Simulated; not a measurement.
# Rb$_{2}$NiO$_{2}$: what the fields show

The calculation's input:

```
crystal:
  lattice:
    - [-2.083, 2.083, 6.573]
    - [2.083, -2.083, 6.573]
    - [2.083, 2.083, -6.573]
  atoms:
    - { symbol: Rb, position: [0.3451, 0.3451, 0.0] }
    - { symbol: Rb, position: [0.6549, 0.6549, 0.0] }
    - { symbol: Ni, position: [0.0, 0.0, 0.0], spin: 1.4 }
    - { symbol: O, position: [0.1273, 0.1273, 0.0], spin: 0.32 }
    - { symbol: O, position: [0.8727, 0.8727, 0.0], spin: 0.32 }
basis:
  ecutwfc: 500
kpoints:
  mp_grid: { grid: [10, 10, 10] }
hamiltonian:
  xc: r2scan
scf:
  occupations: { method: gaussian, width: 0.02 }
output:
  forces: true
  stress: true
  eigenvalues: true
  populations: true
  write_density: true
  write_potential: true
  elf: true
  volumetric_format: npy
magnetization:
  spin_polarized: true
relax:
  adjacent_minimum: "off"
  f_tol: 0.005
  max_steps: 80
  cell: { stress_tol: 0.05 }
```

Run with:

```sh
dft run input.yaml --threads 1 --pin off --max-ram 2560MiB --backend cpu --events-out ev --progress --plain --runs-dir out
```

Below, planes, directions and counts refer to the conventional cell (a = 4.15 Å, b = 4.15 Å, c = 13.08 Å, α = 90.00°, β = 90.00°, γ = 90.00°).

The fields are those of the run's last geometry, not of the input's.

Space group I4/mmm; spin-polarised.

The calculation used DFT r2SCAN, scalar-relativistic, plane waves, PAW.

The density is the valence pseudo-density of a PAW calculation; it isn't the true density close to the nuclei.

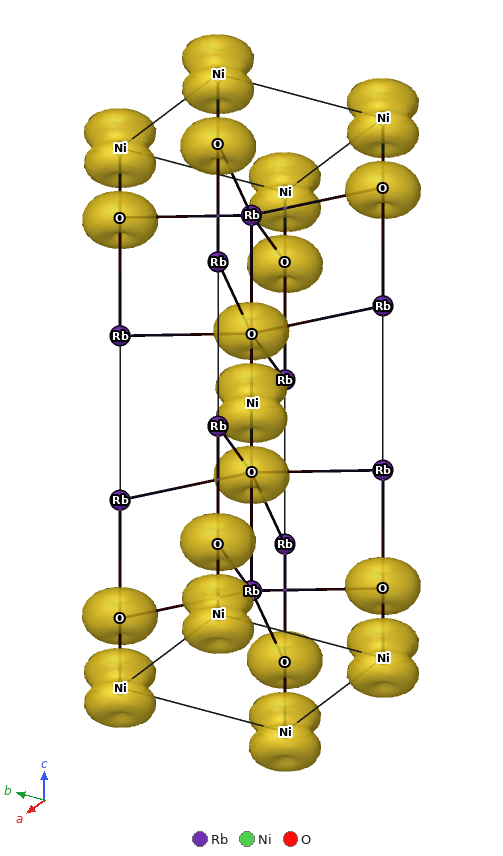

Figure 1. Isosurface of the magnetisation density (up minus down) at +0.06 e/Å³ (yellow), seen at an oblique angle. Sticks mark near contacts.

**Describe the spin distribution.**

The spin density sits on Ni: +1.3 μB (×2) in one cell of 10 atoms, with smaller moments on other sites: O (up to +0.30 μB): parallel moments (a ferromagnetic arrangement) in this solution. The cell of the calculation (5 atoms) carries 2.0 μB of net spin moment.

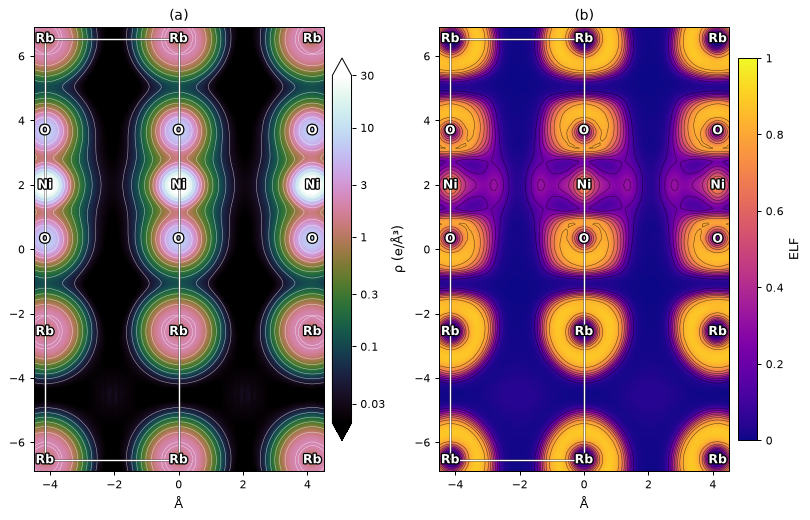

Figure 2. (a) valence electron density; (b) ELF on the (010) plane of the conventional cell.

**Interpret the plot.**

- Atoms in the plane: Rb, Ni and O.
- Ni–O (1.68 Å): ρ is about 1.4 e/Å³ halfway; the ELF peaks at about 0.80 in the valence shell of O, 0.5 Å from its nucleus, and is about 0.30 at the midpoint.
- Rb–O (2.87 Å): ρ is about 0.12 e/Å³ halfway; the ELF is about 0.05 at the midpoint (a closed-shell, largely ionic contact).
- Between the atoms the lowest density in this plane is 0.006 e/Å³.
- The features right at Rb and Ni lie inside the PAW spheres, where the map follows smoothed inner orbitals and isn't to be read closely.

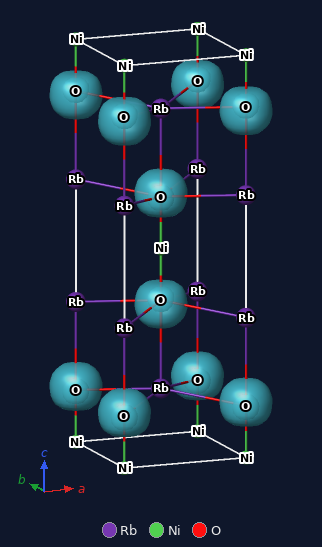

Figure 3. Isosurface of the electron localisation function at 0.75 (cyan), seen slightly off an axis. Only the valence region is drawn (cores and ρ < 0.01 e/Å³ removed). Sticks mark near contacts.

**What do the ELF domains correspond to?**

At this value the surface marks out four regions wrapped around O (the valence shell of each), counted in one cell of 10 atoms. Any copies at cell faces, edges or corners count once.

**Does the calculation make it a metal, or give it a gap?**

It is gapped, with a Kohn–Sham gap of 1.8 eV on the k-point mesh, an upper bound to the gap of this method.

A run of the r2SCAN cell relaxation behind this (5 atoms in its input) took 12 min (wall time) on one thread of Arm Neoverse V2, with a peak memory of 1.2 GiB. The host was shared, and the program was a development build.
